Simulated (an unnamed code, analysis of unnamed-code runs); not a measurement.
# GaN (F-43m): Cl_N, q = 0, part 2 of 2

Wanted: the geometry of Cl_N at charge 0 in GaN (F-43m), and the states that it brings. We take a cell of 54 host atoms with 1 N taken out and 1 Cl put in.

unnamed code; plane-wave PAW DFT, PBE; relaxation and single points of a defect supercell.

So far: Starting point; Relaxing the atoms, PBE.

**3. Single point on the relaxed structure**

Level of this step: plane-wave PAW DFT, PBE; single point of a neutral defect supercell on the structure relaxed with PBE; PAW set soft_1 (unnamed code).

Defect states can disperse in a cell of this size, so the energy is taken again at a 2×2×2 shifted mesh, on the relaxed structure. This run also reports how far each state near the gap is spread.

The sampling is now a 2×2×2 shifted mesh.

q0.point/input.yaml

```yaml
crystal:
  checkpoint: "../q0.relax_smeared.run"
  host: checkpoint
basis:
  ecutwfc: 420
  xc_grid: 2
hamiltonian:
  xc: pbe
  pseudopotentials: { kind: paw, paw: { folder: soft_1 } }
kpoints:
  mp_grid: { grid: [2, 2, 2], shift: [0.5, 0.5, 0.5] }
scf:
  occupations: { method: fermi_dirac, width: 0.01 }
  max_iter: 80
output:
  forces: true
  eigenvalues: true
  charged_corrections:
    epsilon: 6.0
    static_epsilon: 10.56
    defect_position: [0.416667, 0.416667, 0.416667]
  eigenstates: { localisation: true }
  populations: true
  band_densities: [{ bands: [v1, v1] }, { bands: [c1, c1] }]
  write_density: true
  write_potential: true
  volumetric_format: npy
checkpoint:
  read: "../q0.relax_smeared.run"
  write: "../q0.point.run"
  compress: false
  write_wavefunctions: false
  write_every: 100000
```

Run with:

```bash
dft run input.yaml --threads 4 --pin off --max-ram 11304MiB --backend cpu --events-out ev --progress --plain --runs-dir out
```

Numbers of over 12 decimals in the logs are rounded to 6 here.

Output:

```text
[...]
Warning: at least one further symmetry operation maps every atom of the structure, as the run holds it, onto an atom to within 2.48e-5 (fractional), and is not used: no operation is sought that the atoms, as the run holds them, miss by more than 2.00e-5, [...]
crystal.checkpoint: the structure is that of <dir>, a `relax` run, at its step 6: its result, under pbe at a charge of 0 e; 54 atoms read, 0 with a starting moment; crystal.structure_sha256 for this input is
[...]
Crystal: 54 atoms, lattice volume = 635.339 Å³
Basis set: ecut = 420 eV, 12387 PW (Γ), exchange–correlation on 144×144×144 points (8 copies of the dense FFT grid, shifted against one another)
Bands: 298, of which v1, the nominal top of the filled ones, is band 244 counted from 1 (243 counted from 0)
Symmetry: 1 space group operations
[...]
k-points: 4 of 8 (time reversal used)
[...]
SCF iter   9: F=-113224.489512 eV  HF=-113224.489512 eV  |F-HF|=5.57e-9  |Δ(HF+E_count)|=   9.20e-8  Δρ=1.76e-6  dr2=1.92e-8  ethr=2.05e-11  ⟨swp⟩=10.2  Hψ=7586  notcnv=0
SCF 1 converged in 9 iterations: F = -113224.489512 eV  dr2 = 1.92e-8
[...]
SCF converged after 9 iterations
Free energy (F): -113224.489512 eV
[...]
Internal energy: -113224.489512 eV  (E = F + TS)
E sigma→0 (E₀):  -113224.489512 eV
Entropy (-TS):   -0.000000 eV (-0.000 meV/atom)
Fermi energy:    12.652362 eV
[...]
--- Forces (eV/Å), atoms counted from 1 ---
  atom   1  Ga     0.06052043     0.06065966     0.06033903
  atom   2  N     -0.11315300    -0.11330101    -0.11409171
  [... 7 atoms left out ...]
  atom  10  N      0.26754462     0.02858405     0.02896552
  [... 1 atom left out ...]
  atom  12  N     -0.02626659    -0.22348735     0.02450593
  [... 3 atoms left out ...]
  atom  16  N     -0.02619299     0.02379828    -0.22350711
  [... 7 atoms left out ...]
  atom  24  N     -0.22234005    -0.02600974     0.02435404
  [... 2 atoms left out ...]
  atom  27  Ga    -0.13535650    -0.13507381    -0.13514655
  atom  28  Cl    -0.00503430    -0.00538981    -0.00306152
  atom  29  Ga     0.11122186     0.11146931    -0.13009799
  atom  30  N     -0.01264437    -0.01254379     0.20762786
  [... 2 atoms left out ...]
  atom  33  Ga     0.11053838    -0.12884527     0.11047210
  [... 11 atoms left out ...]
  atom  45  Ga    -0.12894328     0.11087506     0.11048533
  [... 9 atoms left out ...]
  max |Σ_I F_I| component: 3.34e-6 eV/Å
--- Band table (eV) ---
[...]
[... further k-points left out ...]
--- Löwdin populations: 54 sites ---
  site symbol       q [e]
     0     Ga     12.2395
     1      N      5.7552
  [... 7 atoms left out ...]
     9      N      5.7577
  [... 1 atom left out ...]
    11      N      5.7575
  [... 3 atoms left out ...]
    15      N      5.7575
  [... 7 atoms left out ...]
    23      N      5.7575
  [... 2 atoms left out ...]
    26     Ga     12.2818
    27     Cl      6.9002
    28     Ga     12.2805
    29      N      5.7568
  [... 2 atoms left out ...]
    32     Ga     12.2805
  [... 11 atoms left out ...]
    44     Ga     12.2805
  [... 9 atoms left out ...]
  spilling = 0.001560 (of n_electrons = 488.000000)
--- Band densities, each state counted as filled ---
  window                                       electrons  max residual (eV)  cut levels
  bands: [v1, v1]                               2.000000             1.4e-9           0
  bands: [c1, c1]                               2.000000             1.2e-4           0
```

Run time: 68 s. Hardware: 4 threads of Arm Neoverse V1, shared host; peak memory 3.6 GiB; 4.4 min of CPU time.

Reading the cycles: dr2 is the Hartree energy of the density residual (eV), the measure of convergence; HF is the Harris–Foulkes estimate of the energy, which meets the free energy F at convergence.

Under PBE at a 2×2×2 shifted mesh the largest force component on this structure is 0.27 eV/Å, so it isn't at rest in these settings.

States next to the filling edge at the first k-point, on the run's own zero (eigenstates.tsv). The participation number counts the atoms that a state is spread over, of 54; bands count from 0.

| spin | band | energy (eV) | occupation | participation | largest share on | share |
| --- | --- | --- | --- | --- | --- | --- |
| both | 238 | 8.686 | 2.00 | 31.8 | N12 | 0.04 |
| both | 239 | 8.879 | 2.00 | 35.2 | N2 | 0.04 |
| both | 240 | 8.879 | 2.00 | 35.2 | N2 | 0.04 |
| both | 241 | 9.315 | 2.00 | 30.7 | N20 | 0.05 |
| both | 242 | 9.315 | 2.00 | 30.7 | N8 | 0.05 |
| both | 243 | 11.574 | 2.00 | 52.2 | N2 | 0.03 |
| both | 244 | 12.977 | 0.00 | 38.0 | Ga27 | 0.08 |
| both | 245 | 13.223 | 0.00 | 31.4 | Ga33 | 0.08 |
| both | 246 | 13.223 | 0.00 | 31.4 | Ga29 | 0.10 |
| both | 247 | 13.236 | 0.00 | 45.6 | Ga27 | 0.05 |
| both | 248 | 13.601 | 0.00 | 38.4 | Ga27 | 0.07 |

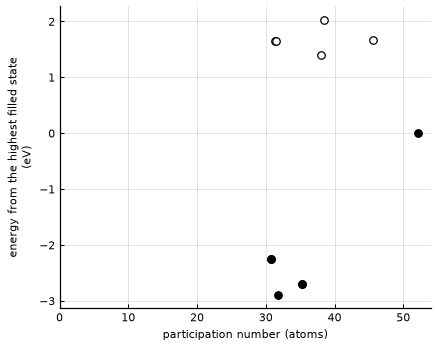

States next to the filling edge at the first k-point: energy against spread. Filled marks are occupied, open marks empty.

Under PBE at the first k-point of a 2×2×2 shifted mesh, the highest filled state is spread over 52 of 54 atoms, and the lowest empty one, 1.40 eV above it, is spread over 38 of 54 atoms.

Valence electrons by atom (Löwdin), nearest atoms first, with the excess over far atoms of the same element, which can also hold differences between inequivalent host sites (the log counts sites from 0):

| atom | distance from the centre (Å) | electrons | excess |
| --- | --- | --- | --- |
| Cl28 | 0.00 | 6.900 | - |
| Ga29 | 2.37 | 12.281 | 0.034 |
| Ga33 | 2.37 | 12.280 | 0.034 |
| Ga27 | 2.38 | 12.282 | 0.035 |
| Ga45 | 2.38 | 12.280 | 0.034 |
| N12 | 3.24 | 5.758 | 0.002 |
| N16 | 3.24 | 5.757 | 0.002 |
| N10 | 3.24 | 5.758 | 0.002 |

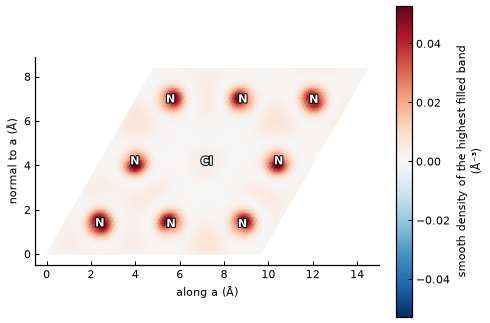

Smooth density of the highest filled band in the ac plane at fractional y = 0.417, through the centre, with atoms of N and Cl within 0.45 Å of it.

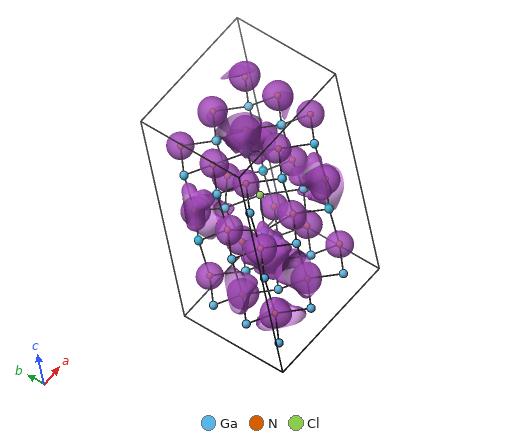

Surfaces of smooth density of the highest filled band = ±0.0061 Å⁻³, which hold about 50 % of the integral of its size. The two colours are the two signs.

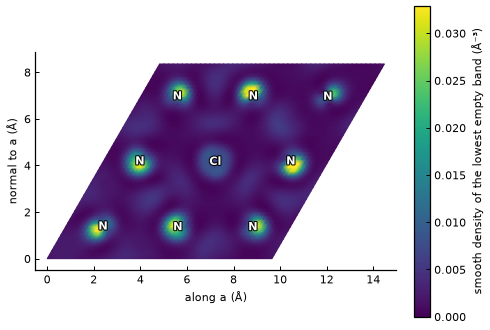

Smooth density of the lowest empty band in the ac plane at fractional y = 0.417, through the centre, with atoms of N and Cl within 0.45 Å of it.

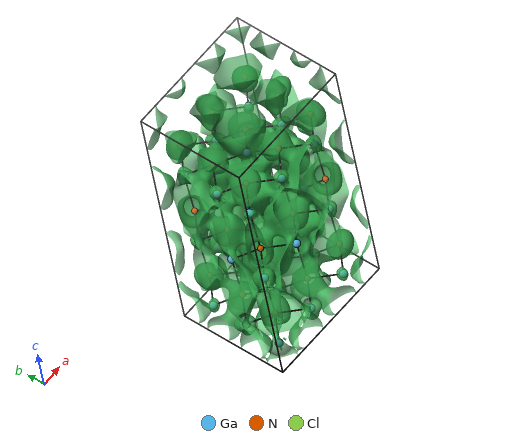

Surface of smooth density of the lowest empty band = 0.0029 Å⁻³, which holds about 70 % of the integral of its size.

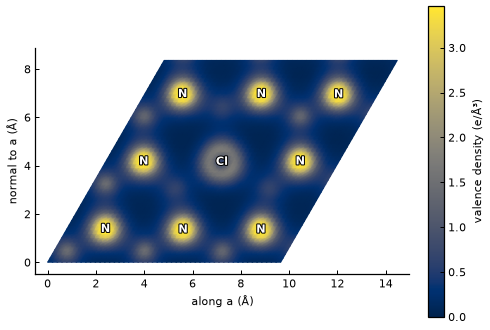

Valence density in the ac plane at fractional y = 0.417, through the centre, with atoms of N and Cl within 0.45 Å of it. It is the smooth field of the valence electrons, not physical close to the nuclei.

From the caveats of place-levels on the PBE run of this state at a 2×2×2 shifted mesh, each cut to its opening words:

- charge 0: its alignment with the host at atomic sites is doubtful: the mean over the far sites moves by -0.1176 eV from their farther parts to their nearer, more than [...]

**4. Outcome**

```
charge                                                                 : 0
total moment                                                           : none, the run has no spin polarisation
energy gained in the first finished relaxation of this state as set up : 8.84 eV, from the randomly displaced start
largest displacement from the ideal sites                              : 0.41 Å
neighbours of Cl28                                                     : Ga 2.38, Ga 2.38, Ga 2.38, Ga 2.38, N 3.24, N 3.24, N 3.24, N 3.24, N 3.24, N 3.24, N 3.24, N 3.24, N 3.24, N 3.24 Å
move of Cl28 off its site                                              : 0.00 Å
highest filled state at the first k-point                              : spread over 52 of 54 atoms
lowest empty state at the first k-point                                : 1.40 eV above it, spread over 38 of 54 atoms
```

In words: At charge 0 the cell relaxes by 8.84 eV from its start (a figure that depends in part on that start) in its first finished relaxation; after the last one (PBE) atoms stand up to 0.41 Å from the ideal sites; at the first k-point the highest filled state is spread over 52 of 54 atoms and the lowest empty one lies 1.40 eV above it. place-levels (PBE) holds charge 0 at 0 μB, and puts (0/−1) at 1.55 eV (with band filling) above the valence top, with a gap of 1.54 eV. The energy fell by 8.844 eV from the randomly displaced start; against the sites as typed, Ga45 ends farthest off, by 0.41 Å, once the mean shift is taken out. What this leaves open: PBE makes the gap too small and tends to spread out bound carriers; force components of up to 0.27 eV/Å remain in a run at the final settings.

[Logs are printed without paths, hosts, clocks, repeated set-up lines and the standing remarks that a program may print on its own settings, such as how far it seeks lower states.]

[Hosts, paths, dates, database ids (printed as entryN), source tags and the programs' standing remarks are cut or masked in the printed files.]

[A defect's name tells the site on which it was built; relaxed atoms can leave that site.]

[For some hosts the program warned that the k-mesh of the response run may be too coarse for force constants and the static dielectric constant; such warnings are not shown here.]
